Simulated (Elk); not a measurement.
# CaO (Fm-3m): optical spectra by all-electron TDDFT kernels and BSE, part 2 of 2

Can a cheap TDDFT kernel stand in for the Bethe-Salpeter equation in CaO (Fm-3m)?

Elk 11.2.3 (patched build); PBE with a scissors shift, linear response and BSE, all-electron APW+lo. Known limits of the many-body steps: not at the basis limit; coarse k mesh; bindings not settled in the k mesh.

So far. Step 8 (Adiabatic LDA kernel): ε(0) = 3.35, tallest peak 7.06 at 11.26 eV. Step 10 (BSE): ε(0) = 2.68, tallest peak 5.84 at 5.86 eV; lowest state 4.943 eV.

### 11. BSE, triplet (no exchange term)

Level of this step: Bethe-Salpeter equation on PBE with a scissors shift, all-electron APW+lo (Elk).

File elk.in:

```
tasks
  185
  186
  187

xctype
  20

rgkmax
  8.5

gmaxvr
  18.0

lmaxapw
  10

lmaxo
  8

nxlo
  2

lorbcnd
  .true.

autolinengy
  .true.

tshift
  .false.

ngridk
  4 4 4

vkloff
  0.05 0.15 0.25

nempty
  10

swidth
  0.00551

scissor
  0.06738

gmaxrf
  2.5

wplot
  297 100 0
  0.0 0.5464

optcomp
  1 1
  2 2
  3 3

nvbse
  3

ncbse
  3

hxbse
  .false.

sppath
  './'

avec
  -0.0000000000 4.5420619907 4.5420619907
  4.5420619907 -0.0000000000 4.5420619907
  4.5420619907 4.5420619907 -0.0000000000

atoms
  2
  'Ca.in'
  1
  0.0000000000 0.0000000000 0.0000000000
  'O.in'
  1
  0.5000000000 0.5000000000 0.5000000000
```

The run is started by

```
$ OMP_NUM_THREADS=4 elk > log
```

Numbers of over 12 decimals in the logs are rounded to 6 here.

Log:

```text
┌─────────────────────────────────┐
│ Elk code version 11.2.3 started │
└─────────────────────────────────┘

Info(readinput): the functional depends on the density's gradient
 muffin-tin radial points multiplied by    2.00000
 (not where nrmtscf is given)

┌────────────────────┐
│ Current task : 185 │
└────────────────────┘

Info(writehmlbse): setting up BSE Hamiltonian matrix
Info(hmldbse): 1 of 64 k-points
Info(hmldbse): 2 of 64 k-points
[... further progress lines ...]

Info(writehmlbse): BSE Hamiltonian matrix written to HMLBSE.OUT

┌────────────────────┐
│ Current task : 186 │
└────────────────────┘
Info(writeevbse): diagonalising the BSE Hamiltonian matrix

Info(writeevbse):
 BSE eigenvectors and eigenvalues written to EVBSE.OUT
 BSE eigenvalues written to EIGVAL_BSE.OUT

┌────────────────────┐
│ Current task : 187 │
└────────────────────┘

Info(dielectric_bse):
 dielectric tensor written to EPSILON_BSE_ij.OUT
 for components
  i = 1, j = 1
  i = 2, j = 2
  i = 3, j = 3

┌──────────────────┐
│ Elk code stopped │
└──────────────────┘
```

It took 18 s on 4 threads of Arm Neoverse V2, shared host; peak memory 0.11 GiB.

The lowest triplet lies at 4.920 eV; without spin-orbit coupling triplets are dark, so no spectrum is read.

### 12. BSE, no direct term

Edit elk.in of step 11 so:

```diff
@@ -65,3 +65,3 @@
 
-hxbse
+hdbse
   .false.
```

The run is started by

```
$ OMP_NUM_THREADS=4 elk > log
```

Log:

```text
┌─────────────────────────────────┐
│ Elk code version 11.2.3 started │
└─────────────────────────────────┘

Info(readinput): the functional depends on the density's gradient
 muffin-tin radial points multiplied by    2.00000
 (not where nrmtscf is given)

┌────────────────────┐
│ Current task : 185 │
└────────────────────┘

Info(writehmlbse): setting up BSE Hamiltonian matrix
Info(hmlxbse): 1 of 64 k-points
Info(hmlxbse): 2 of 64 k-points
[... further progress lines ...]

Info(writehmlbse): BSE Hamiltonian matrix written to HMLBSE.OUT

┌────────────────────┐
│ Current task : 186 │
└────────────────────┘
Info(writeevbse): diagonalising the BSE Hamiltonian matrix

Info(writeevbse):
 BSE eigenvectors and eigenvalues written to EVBSE.OUT
 BSE eigenvalues written to EIGVAL_BSE.OUT

┌────────────────────┐
│ Current task : 187 │
└────────────────────┘

Info(dielectric_bse):
 dielectric tensor written to EPSILON_BSE_ij.OUT
 for components
  i = 1, j = 1
  i = 2, j = 2
  i = 3, j = 3

┌──────────────────┐
│ Elk code stopped │
└──────────────────┘
```

Run time: 7.7 s. Hardware: 4 threads; peak memory 0.11 GiB; 38 s of CPU time.

ε(0) = 2.29, tallest peak 4.38 at 11.31 eV; lowest state 5.936 eV.

### 13. BSE, fewer transitions

Edit elk.in of step 12 so:

```diff
@@ -60,9 +60,6 @@
 nvbse
-  3
+  2
 
 ncbse
-  3
-
-hdbse
-  .false.
+  2
```

The run is started by

```
$ OMP_NUM_THREADS=4 elk > log
```

Log:

```text
┌─────────────────────────────────┐
│ Elk code version 11.2.3 started │
└─────────────────────────────────┘

Info(readinput): the functional depends on the density's gradient
 muffin-tin radial points multiplied by    2.00000
 (not where nrmtscf is given)

┌────────────────────┐
│ Current task : 185 │
└────────────────────┘

Info(writehmlbse): setting up BSE Hamiltonian matrix
Info(hmlxbse): 2 of 64 k-points
Info(hmlxbse): 1 of 64 k-points
[... further progress lines ...]

Info(writehmlbse): BSE Hamiltonian matrix written to HMLBSE.OUT

┌────────────────────┐
│ Current task : 186 │
└────────────────────┘
Info(writeevbse): diagonalising the BSE Hamiltonian matrix

Info(writeevbse):
 BSE eigenvectors and eigenvalues written to EVBSE.OUT
 BSE eigenvalues written to EIGVAL_BSE.OUT

┌────────────────────┐
│ Current task : 187 │
└────────────────────┘

Info(dielectric_bse):
 dielectric tensor written to EPSILON_BSE_ij.OUT
 for components
  i = 1, j = 1
  i = 2, j = 2
  i = 3, j = 3

┌──────────────────┐
│ Elk code stopped │
└──────────────────┘
```

Wall time 19 s (4 threads); peak memory 0.11 GiB.

ε(0) = 2.20, tallest peak 4.72 at 7.36 eV; lowest state 4.959 eV.

### 14. BSE, beyond Tamm-Dancoff

Edit elk.in of step 13 so:

```diff
@@ -60,6 +60,9 @@
 nvbse
-  2
+  3
 
 ncbse
-  2
+  3
+
+bsefull
+  .true.
```

The run is started by

```
$ OMP_NUM_THREADS=4 elk > log
```

Log:

```text
┌─────────────────────────────────┐
│ Elk code version 11.2.3 started │
└─────────────────────────────────┘

Info(readinput): the functional depends on the density's gradient
 muffin-tin radial points multiplied by    2.00000
 (not where nrmtscf is given)

┌────────────────────┐
│ Current task : 185 │
└────────────────────┘

Info(writehmlbse): setting up BSE Hamiltonian matrix
Info(hmlxbse): 1 of 64 k-points
Info(hmlxbse): 2 of 64 k-points
[... further progress lines ...]

Info(writehmlbse): BSE Hamiltonian matrix written to HMLBSE.OUT

┌────────────────────┐
│ Current task : 186 │
└────────────────────┘
Info(writeevbse): diagonalising the BSE Hamiltonian matrix

Info(writeevbse):
 BSE eigenvectors and eigenvalues written to EVBSE.OUT
 BSE eigenvalues written to EIGVAL_BSE.OUT

┌────────────────────┐
│ Current task : 187 │
└────────────────────┘

Info(dielectric_bse):
 dielectric tensor written to EPSILON_BSE_ij.OUT
 for components
  i = 1, j = 1
  i = 2, j = 2
  i = 3, j = 3

┌──────────────────┐
│ Elk code stopped │
└──────────────────┘
```

Run time: 40 s. Hardware: 4 threads; peak memory 0.14 GiB.

ε(0) = 2.68, tallest peak 5.83 at 5.86 eV; lowest state 4.943 eV.

### 15. BSE, a keyword of another program

Edit elk.in of step 14 so:

```diff
@@ -65,4 +65,4 @@
 
-bsefull
-  .true.
+nbandso
+  4
```

The run is started by

```
$ OMP_NUM_THREADS=4 elk > log
```

Log:

```text
┌─────────────────────────────────┐
│ Elk code version 11.2.3 started │
└─────────────────────────────────┘

Error(readinput): invalid block name : nbandso
```

Wall time 0.01 s (4 threads); peak memory 0.05 GiB.

The run stopped with an error after 0.01 s.

The program's words: Error(readinput): invalid block name : nbandso

The fault put into this input: a keyword that this program doesn't know.

### 16. The spectra together

All on the shifted 4×4×4 mesh, broadened by 0.15 eV. Times are wall times on 4 threads of Arm Neoverse V2, shared host, good to a factor of about two. BSE times leave out the screening step.

```tsv
level	ε(0)	tallest peak (eV)	height	lowest state (eV)	binding (eV)	time
independent particles	3.43	11.26	6.99	-	-	1.1 s
RPA with local fields	3.25	11.26	6.99	-	-	2.7 s
bootstrap kernel	3.89	8.31	7.41	-	-	2.7 s
adiabatic LDA kernel	3.35	11.26	7.06	-	-	3.4 s
BSE	2.68	5.86	5.84	4.943	0.987	24 s
BSE, triplet (no exchange term)	-	-	-	4.920	1.010	18 s
BSE, no direct term	2.29	11.31	4.38	5.936	-0.006	7.7 s
BSE, fewer transitions	2.20	7.36	4.72	4.959	0.971	19 s
BSE, beyond Tamm-Dancoff	2.68	5.86	5.83	4.943	0.987	40 s
```

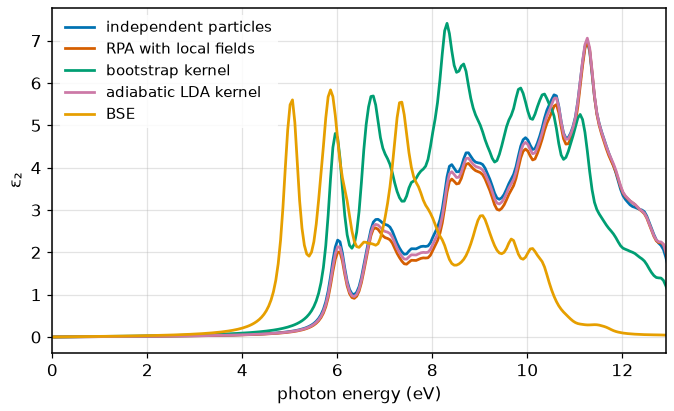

ε₂ at each level.

### 17. What came out

* PBE gap: 3.66 eV
* TB09 gap: 5.55 eV (loop not fully converged; the shift rests on it)
* lowest exciton, BSE: 4.94 eV (not settled in the k mesh)
* kernel nearest to BSE: bootstrap kernel

**Reading.** Judged by the weight under ε₂ up to 1 eV above the direct gap, bootstrap kernel comes nearest to BSE (68 % of it); the others hold 32 % (independent particles), 30 % (adiabatic LDA kernel) and 29 % (RPA with local fields). BSE puts the lowest exciton at 4.94 eV, 0.99 eV under the least direct gap on this mesh; one mesh cell's Coulomb term is 1.04 eV, so the binding is not shown settled. Local fields lower ε(0) from 3.43 to 3.25. BSE gives 2.68 from its narrow window of bands, against 2.29 without the direct term. No kernel puts its tallest peak under the direct gap; smaller peaks under it are not judged by this test. The variant «triplet (no exchange term)» moves the lowest state by −0.023 eV. The variant «no direct term» moves the lowest state by +0.993 eV. The variant «fewer transitions» moves the lowest state by +0.016 eV. The variant «beyond Tamm-Dancoff» moves the lowest state by under 1 meV. The mesh is coarse, so peak shapes are jagged and only trends between levels carry over. The shifted mesh breaks the symmetry, so axes that should agree can differ.

[Paths, hosts, dates, memory and timing lines, banners, echoed tables and standing remarks are left out of the program output.]

[Logs are printed without paths, hosts, clocks, repeated set-up lines and the standing remarks that a program may print on its own settings, such as how far it seeks lower states.]

[Runs of the session that timed out or met a known fault of the program may be left out.]

[Hosts, paths, dates, database ids (printed as entryN), source tags and the programs' standing remarks are cut or masked in the printed files.]
